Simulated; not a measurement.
# Spin waves in GdRh₂

GdRh₂, cubic, space group Fd3̄m (No. 227); a = 7.531 Å. Magnons computed with LDA, from exchange couplings between the atomic moments.

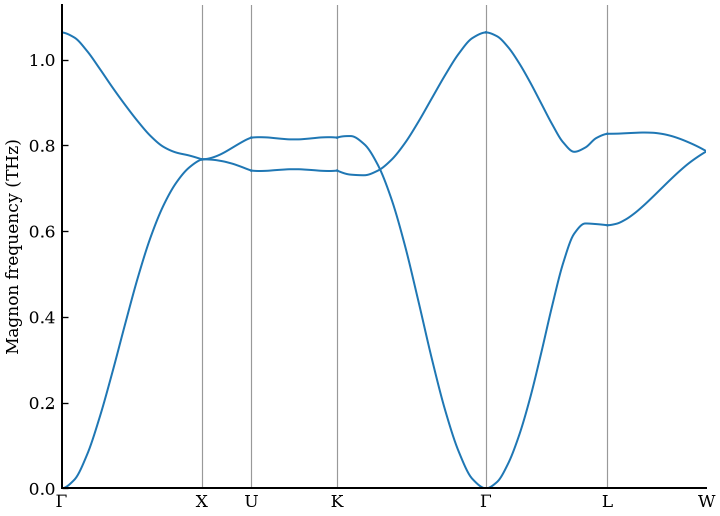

The order computed is ferromagnetic, with moments of 6.96 μB on Gd. Of the magnetic orders that were compared for this material it has the lowest energy; the real crystal may still order differently. Two branches, one for each magnetic atom of the cell, reach up to 1.06 THz, at Γ. From Γ towards X the lowest branch starts as the square of the wavevector, as it should in a ferromagnet; the stiffness in that direction is about 14 meV Å². Spin–orbit coupling, which would open a small gap at Γ, and the damping by electron–hole excitations are left out. In a metal that damping can wash out the upper part of the spectrum.

Whether GdRh₂ takes this structure at room conditions isn't tested here.

The run (SCF, exchange couplings and bands, from a saved state, LDA, spin-polarised, GdRh2, 6 atoms, k-mesh 8×8×8, cutoff 420 eV) took 5.1 min on 4 threads of Intel Xeon Platinum 8488C (Sapphire Rapids), shared host. The earlier runs whose files it reads are not counted.
